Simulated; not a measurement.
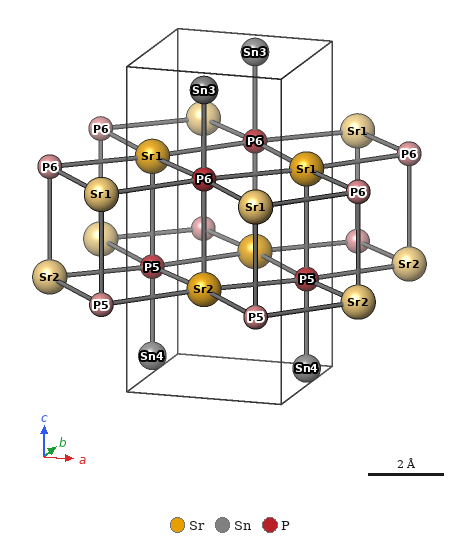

The input geometry (ball-and-stick view of the cell of the calculation, seen slightly off an axis; neighbours outside the cell are drawn fainter; atoms are numbered from 1 in the order of the input). Near neighbours in the crystal (not all of them lie inside the picture): Sr has 5 P at 3.04 to 3.07 Å; Sn has 1 P at 2.46 Å; P has 1 Sn at 2.46 Å and 5 Sr at 3.04 to 3.07 Å.

**SrSnP: geometry relaxation**

System: SrSnP (P4/nmm, 6 atoms in the cell).
Method: DFT, PBE, plane waves, PAW, no spin polarisation.

The structure derives from a Materials Project entry. Figures and captions count atoms from 1; the log counts them from 0 in places.

### Input file
```yaml
crystal:
  lattice:
    - [4.3431065009, 0.0, 0.0]
    - [0.0, 4.3431065009, 0.0]
    - [0.0, 0.0, 8.9726364268]
  atoms:
    - { symbol: Sr, position: [0.0, 0.5, 0.6657847815] }
    - { symbol: Sr, position: [0.5, 0.0, 0.3342152185] }
    - { symbol: Sn, position: [0.5, 0.0, 0.9476349956] }
    - { symbol: Sn, position: [0.0, 0.5, 0.0523650044] }
    - { symbol: P, position: [0.0, 0.5, 0.3267394118] }
    - { symbol: P, position: [0.5, 0.0, 0.6732605882] }
basis:
  ecutwfc: 420
kpoints:
  mp_grid: { grid: [4, 4, 2] }
hamiltonian:
  xc: pbe
scf:
  occupations: { method: fermi_dirac, width: 0.15 }
output:
  forces: true
  stress: true
  eigenvalues: true
relax:
  adjacent_minimum: "off"
  f_tol: 0.01
  max_steps: 30
  cell: { stress_tol: 0.1, fix: [volume] }
```

Machine: 1 thread of Arm Neoverse V1, 24 GiB of memory available, shared host.

Launch command:
```bash
dft run input.yaml --threads 1 --pin off --max-ram 2560MiB --backend cpu --events-out ev --progress --plain --runs-dir out
```

### What the program printed
```
band count auto-derived: 36 (N_el = 58.0; filled up to band 29; 35 by the electrons, moments and atoms)
Engine: dft, aarch64-unknown-linux-gnu
Pseudopotentials: kind: paw
Pseudopotential: Sr, paw, valence charge 10, recommended cutoff 420 eV (normal), Sr.paw
Pseudopotential: Sn, paw, valence charge 14, recommended cutoff 420 eV (normal), Sn.paw
Pseudopotential: P, paw, valence charge 5, recommended cutoff 420 eV (normal), P.paw
Functional definition: PBE
  parameter kappa = 0.804
  parameter beta = 0.06672455060314922
  exchange = pbe_x(kappa = kappa, mu = beta*pi^2/3)
  correlation = pbe_c(beta = beta)
Crystal: 6 atoms, lattice volume = 169.247 Å³
Basis set: ecut = 420 eV, 3309 PW (Γ), exchange–correlation on 60×60×120 points (8 copies of the dense FFT grid, shifted against one another)
Bands: 36, of which v1, the nominal top of the filled ones, is band 29 counted from 1 (28 counted from 0)
Symmetry: 16 space group operations
Space group: P4/nmm (ITA 129), of the structure as read, at distance tolerance 5.5e-5 Å
k-points: 12 of 32
Non-local potential: Sr, projectors of the file, l = 0: 3, l = 1: 2, l = 2: 2
Non-local potential: Sn, projectors of the file, l = 0: 2, l = 1: 2, l = 2: 2, l = 3: 2
Non-local potential: P, projectors of the file, l = 0: 2, l = 1: 2, l = 2: 2
PAW form: soft (Blöchl's): semilocal exchange-correlation on the pseudo side does not see the compensation charge
PAW one-centre angular grid: Sr, 110 points (default); XC on 64 Gauss nodes
PAW one-centre angular grid: Sn, 590 points (default); XC on 64 Gauss nodes
PAW one-centre angular grid: P, 110 points (default); XC on 64 Gauss nodes
Initial density: superposition of atomic densities (neutral atoms: chi_scale 0, normalization atom), corrected by the library's trained network
Initial wavefunctions: pseudopotential atomic-orbital guess
Functional: x = pbe(κ = 0.804, μ = 0.2195149727645171), c = pbe(β = 0.06672455060314922)
SCF iter   1: F=—  HF=-20652.837687 eV  |F-HF|=—  |Δ(HF+E_count)|=         —  Δρ=1.22e-3  dr2=2.45e-3  ethr=1.77e-3  ⟨swp⟩=11.3  Hψ=2591  notcnv=0
preconditioner: auto → Kerker (q_TF=auto, 2.282 Å⁻¹)  [metal: Δε(μ)=0.279 eV  Ē_g=6.939 eV  σ=0.150 eV  W_gap=0.37  n_scr=38 (ndim 8)  ℏωp=13.4 eV  f_vac=0.000  D(μ)=1.25/eV (n_scr^D=2)]
SCF iter   2: F=—  HF=-20652.837406 eV  |F-HF|=—  |Δ(HF+E_count)|=   2.81e-4  Δρ=7.36e-4  dr2=2.51e-3  ethr=4.22e-6  ⟨swp⟩=3.0  Hψ=926  notcnv=0
SCF iter   3: F=—  HF=-20652.837442 eV  |F-HF|=—  |Δ(HF+E_count)|=   3.60e-5  Δρ=3.38e-4  dr2=6.98e-4  ethr=4.22e-6  ⟨swp⟩=1.2  Hψ=439  notcnv=0
SCF iter   4: F=—  HF=-20652.837438 eV  |F-HF|=—  |Δ(HF+E_count)|=   3.91e-6  Δρ=1.00e-4  dr2=8.13e-5  ethr=1.20e-6  ⟨swp⟩=2.2  Hψ=589  notcnv=0
SCF iter   5: F=—  HF=-20652.837433 eV  |F-HF|=—  |Δ(HF+E_count)|=   5.85e-6  Δρ=4.91e-5  dr2=2.80e-5  ethr=1.40e-7  ⟨swp⟩=2.1  Hψ=560  notcnv=0
SCF iter   6: F=—  HF=-20652.837429 eV  |F-HF|=—  |Δ(HF+E_count)|=   3.34e-6  Δρ=2.88e-5  dr2=6.50e-6  ethr=4.82e-8  ⟨swp⟩=1.8  Hψ=480  notcnv=0
SCF iter   7: F=—  HF=-20652.837428 eV  |F-HF|=—  |Δ(HF+E_count)|=   9.49e-7  Δρ=1.09e-5  dr2=8.26e-7  ethr=1.12e-8  ⟨swp⟩=1.8  Hψ=477  notcnv=0
SCF iter   8: F=—  HF=-20652.837428 eV  |F-HF|=—  |Δ(HF+E_count)|=   1.30e-7  Δρ=4.21e-6  dr2=1.68e-7  ethr=1.42e-9  ⟨swp⟩=2.1  Hψ=524  notcnv=0
SCF iter   9: F=-20652.837428 eV  HF=-20652.837428 eV  |F-HF|=1.17e-8  |Δ(HF+E_count)|=   2.82e-8  Δρ=1.22e-6  dr2=1.24e-8  ethr=1.72e-10  ⟨swp⟩=9.3  Hψ=1947  notcnv=0
SCF 1 converged in 9 iterations: F = -20652.837428 eV  dr2 = 1.24e-8
  greatest PAW one-centre occupation: 0.991 electrons in one spin orbital (limit 2), on the Sn atom at site 3 (counted from 0), in its partial waves of l = 2
relax step   1: F+E_penalty+E_count = -20652.83742807 eV  Δ(F+E_penalty+E_count) = +0.000e0 eV  max|allowed force component| = 1.544e-1 eV/Å  Δτ_max = 0.0000 Å  P = +1.486 GPa  Ω = 169.247 Å³  fix = [volume]  reactions: volume +1.486 GPa  (9 SCF iters, dr2 threshold 1.00e-7 eV, accepted)
Initial density: handed on by an earlier stage of this run
Initial wavefunctions: those handed on with the density
iter 1 solved again at ethr=3.44e-6 eV; its pass at ethr=3.10e-3 eV (dr2=2.00e-3 eV) is discarded
SCF iter   1: F=—  HF=-20652.839743 eV  |F-HF|=—  |Δ(HF+E_count)|=         —  Δρ=7.74e-4  dr2=2.70e-3  ethr=3.44e-6  ⟨swp⟩=3.4  Hψ=2265  notcnv=0
preconditioner: auto → Kerker (q_TF=auto, 2.282 Å⁻¹)  [metal: Δε(μ)=0.288 eV  Ē_g=6.919 eV  σ=0.150 eV  W_gap=0.39  n_scr=38 (ndim 8)  ℏωp=13.4 eV  f_vac=0.000  D(μ)=1.31/eV (n_scr^D=2)]
SCF iter   2: F=—  HF=-20652.839360 eV  |F-HF|=—  |Δ(HF+E_count)|=   3.83e-4  Δρ=4.34e-4  dr2=8.56e-4  ethr=3.44e-6  ⟨swp⟩=1.2  Hψ=434  notcnv=0
SCF iter   3: F=—  HF=-20652.839203 eV  |F-HF|=—  |Δ(HF+E_count)|=   1.57e-4  Δρ=1.02e-4  dr2=1.97e-5  ethr=1.48e-6  ⟨swp⟩=2.0  Hψ=632  notcnv=0
SCF iter   4: F=—  HF=-20652.839173 eV  |F-HF|=—  |Δ(HF+E_count)|=   2.98e-5  Δρ=2.66e-5  dr2=4.21e-6  ethr=3.39e-8  ⟨swp⟩=2.2  Hψ=681  notcnv=0
SCF iter   5: F=-20652.839173 eV  HF=-20652.839173 eV  |F-HF|=9.52e-8  |Δ(HF+E_count)|=   3.16e-7  Δρ=1.03e-5  dr2=4.34e-7  ethr=1.03e-9  ⟨swp⟩=8.1  Hψ=2324  notcnv=0
SCF 2 converged in 5 iterations: F = -20652.839173 eV  dr2 = 4.34e-7
relax step   2: F+E_penalty+E_count = -20652.83917293 eV  Δ(F+E_penalty+E_count) = -1.745e-3 eV  max|allowed force component| = 5.597e-2 eV/Å  Δτ_max = 0.0157 Å  P = +1.283 GPa  Ω = 169.247 Å³  energy of the carried Pulay correction = +2.658e-16 eV  fix = [volume]  reactions: volume +1.283 GPa  (5 SCF iters, dr2 threshold 6.00e-7 eV, accepted)
iter 1 solved again at ethr=1.67e-6 eV; its pass at ethr=3.10e-3 eV (dr2=9.68e-4 eV) is discarded
SCF iter   1: F=—  HF=-20652.839940 eV  |F-HF|=—  |Δ(HF+E_count)|=         —  Δρ=4.04e-4  dr2=1.26e-3  ethr=1.67e-6  ⟨swp⟩=3.4  Hψ=2273  notcnv=0
preconditioner: auto → Kerker (q_TF=auto, 2.282 Å⁻¹)  [metal: Δε(μ)=0.283 eV  Ē_g=6.930 eV  σ=0.150 eV  W_gap=0.38  n_scr=38 (ndim 8)  ℏωp=13.4 eV  f_vac=0.000  D(μ)=1.28/eV (n_scr^D=2)]
SCF iter   2: F=—  HF=-20652.839811 eV  |F-HF|=—  |Δ(HF+E_count)|=   1.29e-4  Δρ=2.21e-4  dr2=4.27e-4  ethr=1.67e-6  ⟨swp⟩=1.1  Hψ=433  notcnv=0
SCF iter   3: F=—  HF=-20652.839734 eV  |F-HF|=—  |Δ(HF+E_count)|=   7.69e-5  Δρ=4.96e-5  dr2=2.73e-5  ethr=7.36e-7  ⟨swp⟩=2.0  Hψ=527  notcnv=0
SCF iter   4: F=—  HF=-20652.839712 eV  |F-HF|=—  |Δ(HF+E_count)|=   2.21e-5  Δρ=2.27e-5  dr2=1.76e-6  ethr=4.70e-8  ⟨swp⟩=2.2  Hψ=609  notcnv=0
SCF iter   5: F=—  HF=-20652.839712 eV  |F-HF|=—  |Δ(HF+E_count)|=   3.97e-8  Δρ=7.42e-6  dr2=2.13e-7  ethr=3.04e-9  ⟨swp⟩=2.4  Hψ=810  notcnv=0
SCF iter   6: F=-20652.839712 eV  HF=-20652.839712 eV  |F-HF|=4.32e-9  |Δ(HF+E_count)|=   3.11e-8  Δρ=2.91e-6  dr2=3.24e-8  ethr=3.38e-10  ⟨swp⟩=7.9  Hψ=1870  notcnv=0
SCF 3 converged in 6 iterations: F = -20652.839712 eV  dr2 = 3.24e-8
relax step   3: F+E_penalty+E_count = -20652.83971165 eV  Δ(F+E_penalty+E_count) = -5.387e-4 eV  max|allowed force component| = 1.372e-3 eV/Å  Δτ_max = 0.0074 Å  P = +1.341 GPa  Ω = 169.247 Å³  energy of the carried Pulay correction = -1.297e-17 eV  fix = [volume]  reactions: volume +1.341 GPa  (6 SCF iters, dr2 threshold 1.96e-7 eV, accepted)
Initial wavefunctions: pseudopotential atomic-orbital guess (no wavefunctions were taken with the density)
iter 1 solved again at ethr=1.34e-6 eV; its pass at ethr=3.10e-3 eV (dr2=7.80e-4 eV) is discarded
SCF iter   1: F=—  HF=-20652.839727 eV  |F-HF|=—  |Δ(HF+E_count)|=         —  Δρ=4.64e-6  dr2=4.17e-8  ethr=1.34e-6  ⟨swp⟩=3.9  Hψ=3697  notcnv=0
eigensolver tolerance schedule: the retry pair's looser diagonalisation over-reported the residual by 18707.69 of it (diagonalisation noise at an unbounded share of the residual, at the tolerance the schedule requests for it); recorded, not acted on — ethr = c·dr2/N_el stays at c = 1.0e-1
preconditioner: auto → Kerker (q_TF=auto, 2.282 Å⁻¹)  [metal: Δε(μ)=0.283 eV  Ē_g=6.928 eV  σ=0.150 eV  W_gap=0.38  n_scr=38 (ndim 8)  ℏωp=13.4 eV  f_vac=0.000  D(μ)=1.29/eV (n_scr^D=2)]
SCF iter   2: F=—  HF=-20652.839715 eV  |F-HF|=—  |Δ(HF+E_count)|=   1.19e-5  Δρ=3.39e-6  dr2=2.83e-8  ethr=7.19e-11  ⟨swp⟩=4.8  Hψ=1330  notcnv=0
SCF iter   3: F=—  HF=-20652.839715 eV  |F-HF|=—  |Δ(HF+E_count)|=   1.68e-9  Δρ=2.19e-6  dr2=1.82e-8  ethr=4.87e-11  ⟨swp⟩=1.8  Hψ=652  notcnv=0
SCF iter   4: F=—  HF=-20652.839715 eV  |F-HF|=—  |Δ(HF+E_count)|=   4.36e-9  Δρ=1.62e-6  dr2=4.43e-9  ethr=3.13e-11  ⟨swp⟩=2.1  Hψ=763  notcnv=0
SCF iter   5: F=—  HF=-20652.839715 eV  |F-HF|=—  |Δ(HF+E_count)|=  7.79e-10  Δρ=1.13e-6  dr2=1.44e-9  ethr=7.63e-12  ⟨swp⟩=2.3  Hψ=761  notcnv=0
SCF iter   6: F=-20652.839715 eV  HF=-20652.839715 eV  |F-HF|=1.09e-10  |Δ(HF+E_count)|=  4.80e-10  Δρ=4.24e-7  dr2=1.92e-10  ethr=1.00e-12  ⟨swp⟩=7.7  Hψ=2245  notcnv=0
SCF 4 converged in 6 iterations: F = -20652.839715 eV  dr2 = 1.92e-10
relax step   4: F+E_penalty+E_count = -20652.83971535 eV  Δ(F+E_penalty+E_count) = -3.703e-6 eV  max|allowed force component| = 1.237e-3 eV/Å  Δτ_max = 0.0000 Å  P = +1.341 GPa  Ω = 169.247 Å³  fix = [volume]  reactions: volume +1.341 GPa  stress off target by 1.55e-2 GPa on what of the cell is left free  SCF on the basis re-selected at this cell (its energy is not comparable with the rows above)  (6 SCF iters)
```

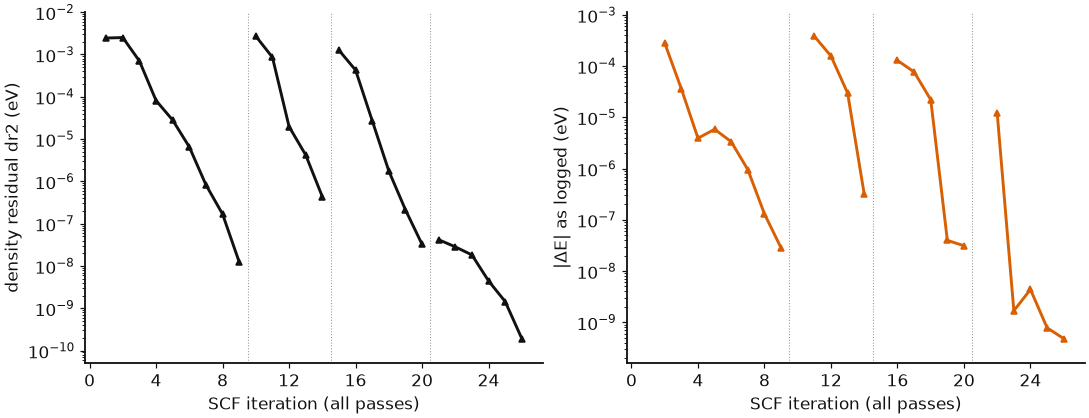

Convergence of the self-consistent field: density residual dr2 and size of the energy change against the SCF iteration. The dotted lines part the SCF passes of the relaxation: geometry steps, rejected trials and re-solves on a re-selected basis. The passes take 9, 5, 6 and 6 iterations.

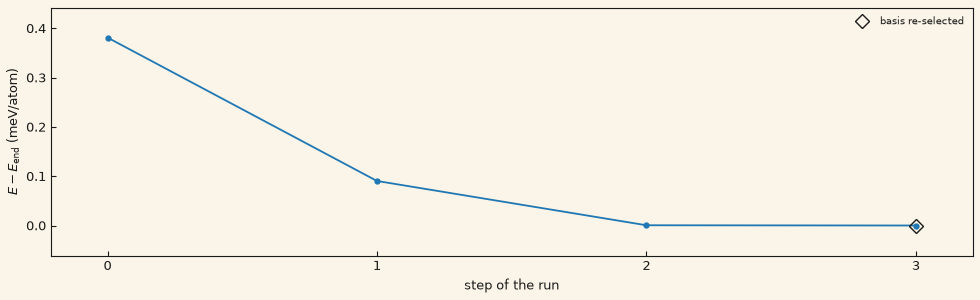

Progress of the relaxation, step by step (the first geometry is step 0 here and step 1 in the log). The energy falls by 0.4 meV per atom in 2 geometry steps. The largest force component goes from 0.15 to 0.0012 eV/Å. The pressure goes from 1.49 to 1.34 GPa. The largest moves, 0.010 Å, are those of P5 and P6. Largest moves by element: P 0.010 Å, Sr 0.006 Å, Sn 0.004 Å. The lattice vectors keep their values. Distances before and after: Sn3–P6 2.462 → 2.476 Å, Sr1–P5 3.042 → 3.038 Å. The space group stays P4/nmm (No. 129). A last SCF at the same geometry on a re-selected plane-wave basis shifts the energy by next to nothing (0.0 meV per atom). (Atoms are counted from 1 in the order of the input.)

```
basis re-selected at this cell: Δ(F+E_penalty+E_count) = -3.703e-6 eV, ΔP = -0.000 GPa vs the last step (what re-selecting the basis moved, of the pressure what is left beyond the Pulay correction that the steps carried, after the strain that the cell walked since its last selection, with what the two solves' SCF thresholds leave and, on support functions, any second-order correction that the steps lacked; it is no measure of the basis error at this ecutwfc). This SCF's stress stands 1.55e-2 GPa from its target on what of the cell is left free (relax.cell.stress_tol is 1.00e-1 GPa) and its largest allowed force component is 1.24e-3 eV/Å (relax.f_tol is 1.00e-2 eV/Å): within both
SCF converged after 6 iterations
Free energy (F): -20652.839715 eV
Harris-Foulkes:  -20652.839715 eV  (|F-HF|=1.09e-10)
Internal energy: -20652.739723 eV  (E = F + TS)
E sigma→0 (E₀):  -20652.789719 eV
Entropy (-TS):   -0.099993 eV (-16.665 meV/atom)
Fermi energy:    8.176969 eV
--- Per-component energies (eV) ---
  E_band       = -397.742461
  E_kinetic    = 1004.864104
  E_local      = -3895.578700  (includes V_loc(G=0)·N_el)
  E_nonlocal   = 407.621405
  E_hartree    = 1766.351558
  E_xc         = -1235.336393
  E_vxc        = -638.550490  (∫ρ·V_xc dr)
  E_paw        = -14801.820673  (= ΣΔE_a)
  E_vpaw       = -808.802569  (= ΣTr[D̂ρ^β])
  E_aug_tail   = 0.000003  (compensation charges beyond the density's cutoff)
  E_ewald      = -3898.841027
  E_smearing   = -0.099993  (= −TS)
  E_closure    = 0.000000  (closes the sum)
  Σ components = -20652.839715   (vs F -20652.839715, Δ=0.00e0)
--- Forces (eV/Å), atoms counted from 1 ---
  atom   1  Sr     0.00000000     0.00000000    -0.00123670
  atom   2  Sr     0.00000000     0.00000000     0.00123670
  atom   3  Sn     0.00000000     0.00000000    -0.00046695
  atom   4  Sn     0.00000000     0.00000000     0.00046695
  atom   5  P     -0.00000000     0.00000000    -0.00001917
  atom   6  P     -0.00000000     0.00000000     0.00001917
  max |Σ_I F_I| component: 1.08e-19 eV/Å
--- Stress (GPa, compression-positive) ---
        1.333127      -0.000000       0.000000
       -0.000000       1.333127       0.000000
        0.000000       0.000000       1.356449
  P = ⅓ Tr σ = 1.3409 GPa (13.409 kbar)
--- Band table (eV; the first three rows and the last of 12) ---
  k-point 0: bands = ["-26.8086", "-26.7978", "-13.5791", "-13.5108", "-13.4559", "-13.4194", "-13.3848", "-13.3848", "-13.3845", "-13.3845", "-13.3743", "-13.3057", "-9.0501", "-8.9393", "-8.8078", "-8.8078", "-8.7606", "-8.7606", "-2.6167", "-1.7571", "-0.1591", "3.4701", "5.3634", "6.4605", "6.4605", "6.5207", "7.5621", "7.5621", "8.1034", "8.1034", "9.2195", "10.2266", "10.6830", "11.5933", "11.9491", "12.1699"]
  k-point 1: bands = ["-26.8085", "-26.7978", "-13.5792", "-13.5107", "-13.4560", "-13.4195", "-13.3848", "-13.3848", "-13.3844", "-13.3844", "-13.3743", "-13.3057", "-9.0438", "-8.9456", "-8.8070", "-8.8070", "-8.7614", "-8.7614", "-2.4466", "-1.9913", "-0.0977", "3.1234", "6.3932", "6.4508", "6.4508", "6.7968", "7.3501", "7.3501", "8.5924", "8.5924", "8.6975", "9.3309", "9.9568", "10.9713", "10.9713", "11.2104"]
  k-point 2: bands = ["-26.8047", "-26.7971", "-13.5564", "-13.4890", "-13.4658", "-13.4431", "-13.4208", "-13.3934", "-13.3693", "-13.3659", "-13.3640", "-13.3119", "-9.0369", "-8.9742", "-8.8530", "-8.8374", "-8.7917", "-8.7583", "-2.2590", "-1.5876", "0.2162", "2.7886", "4.7864", "5.0406", "6.5215", "6.5783", "6.5994", "7.0121", "8.1586", "8.5422", "10.2946", "10.8389", "10.9088", "11.2951", "11.7929", "12.4601"]
  k-point 11: bands = ["-26.7942", "-26.7942", "-13.4942", "-13.4942", "-13.4257", "-13.4257", "-13.3907", "-13.3907", "-13.3887", "-13.3887", "-13.3869", "-13.3869", "-8.9682", "-8.9682", "-8.9196", "-8.9196", "-8.8504", "-8.8504", "-1.6614", "-1.6614", "1.8591", "1.8591", "4.3215", "4.3215", "6.1331", "6.1331", "6.2914", "6.2914", "7.4781", "7.4781", "9.0017", "9.0017", "10.2985", "10.2985", "12.8728", "12.8728"]
--- Relaxed structure (3 steps of the walk, 3 accepted, 1 SCFs on fresh bases) ---
  F+E_penalty+E_count = -20652.83971535 eV   max|allowed force component| = 1.237e-3 eV/Å   (the final SCF, on the basis selected at the relaxed cell)
  cell:  # Å, volume = 169.2470 Å³
    - [4.343055245542953, -9.451062588569666e-36, 0.0]
    - [-9.451062588569666e-36, 4.343055245542953, 0.0]
    - [0.0, 0.0, 8.972848212453874]
  atoms:
    - { symbol: Sr, position: [1.0826300028136055e-37, 0.5, 0.6664706132729952] }
    - { symbol: Sr, position: [0.5, 1.4435066704181352e-38, 0.3335293867270049] }
    - { symbol: Sn, position: [0.5, -7.217533352090592e-39, 0.9480652519672494] }
    - { symbol: Sn, position: [-1.0826300028136039e-37, 0.5, 0.05193474803275077] }
    - { symbol: P, position: [2.165260005627211e-38, 0.5, 0.3278943008641935] }
    - { symbol: P, position: [0.5, -7.217533352090592e-39, 0.6721056991358065] }
```

### Trajectory as extended XYZ (Å, eV, eV/Å), 4 frames, from step=1 to step=4
```
6
Lattice="4.3431 0.0000 0.0000 0.0000 4.3431 0.0000 0.0000 0.0000 8.9726" Properties=species:S:1:pos:R:3:forces:R:3 step=1 energy=-20652.83743 pressure_GPa=1.49
Sr    0.0000    2.1716    5.9738    0.0000   0.0000   0.0236
Sr    2.1716    0.0000    2.9988    0.0000   0.0000  -0.0236
Sn    2.1716    0.0000    8.5028    0.0000   0.0000   0.1452
Sn    0.0000    2.1716    0.4699    0.0000   0.0000  -0.1452
P     0.0000    2.1716    2.9317    0.0000   0.0000   0.1544
P     2.1716    0.0000    6.0409    0.0000   0.0000  -0.1544
6
Lattice="4.3445 0.0000 0.0000 0.0000 4.3445 0.0000 0.0000 0.0000 8.9670" Properties=species:S:1:pos:R:3:forces:R:3 step=2 energy=-20652.83917 pressure_GPa=1.28
Sr    0.0000    2.1722    5.9837    0.0000   0.0000  -0.0264
Sr    2.1722    0.0000    2.9833    0.0000   0.0000   0.0264
Sn    2.1722    0.0000    8.5022    0.0000   0.0000  -0.0560
Sn    0.0000    2.1722    0.4649    0.0000   0.0000   0.0560
P     0.0000    2.1722    2.9456    0.0000   0.0000  -0.0556
P     2.1722    0.0000    6.0215    0.0000   0.0000   0.0556
6
Lattice="4.3431 0.0000 0.0000 0.0000 4.3431 0.0000 0.0000 0.0000 8.9728" Properties=species:S:1:pos:R:3:forces:R:3 step=3 energy=-20652.83971 pressure_GPa=1.34
Sr    0.0000    2.1715    5.9801    0.0000   0.0000  -0.0014
Sr    2.1715    0.0000    2.9927    0.0000   0.0000   0.0014
Sn    2.1715    0.0000    8.5068    0.0000   0.0000  -0.0005
Sn    0.0000    2.1715    0.4660    0.0000   0.0000   0.0005
P     0.0000    2.1715    2.9421    0.0000   0.0000   0.0000
P     2.1715    0.0000    6.0307    0.0000   0.0000   0.0000
6
Lattice="4.3431 0.0000 0.0000 0.0000 4.3431 0.0000 0.0000 0.0000 8.9728" Properties=species:S:1:pos:R:3:forces:R:3 step=4 energy=-20652.83971 pressure_GPa=1.34
Sr    0.0000    2.1715    5.9801    0.0000   0.0000  -0.0012
Sr    2.1715    0.0000    2.9927    0.0000   0.0000   0.0012
Sn    2.1715    0.0000    8.5068    0.0000   0.0000  -0.0005
Sn    0.0000    2.1715    0.4660    0.0000   0.0000   0.0005
P     0.0000    2.1715    2.9421    0.0000   0.0000   0.0000
P     2.1715    0.0000    6.0307    0.0000   0.0000   0.0000
```

### Key numbers

```tsv
quantity	value
outcome	converged
space group (tolerance 0.01 Å)	P4/nmm (129)
electrons treated	58
free energy	−20652.8397 eV
Fermi energy	8.177 eV
gap on the k-point mesh	none (metallic)
pressure	1.34 GPa
final volume	169.25 Å³
largest force (length of the vector) at the end	0.001 eV/Å
final cell	a = 4.343 Å, b = 4.343 Å, c = 8.973 Å, α = 90.00°, β = 90.00°, γ = 90.00°
wall time	24 s
peak memory	0.42 GiB
```

### Remarks

Settings chosen away from the usual ones: volume x 0.97, shape and atoms relaxed. These settings are looser than, or depart from, a standard set-up, so the numbers are not reference values for this system. Results for this metal are sensitive to the k-point mesh.
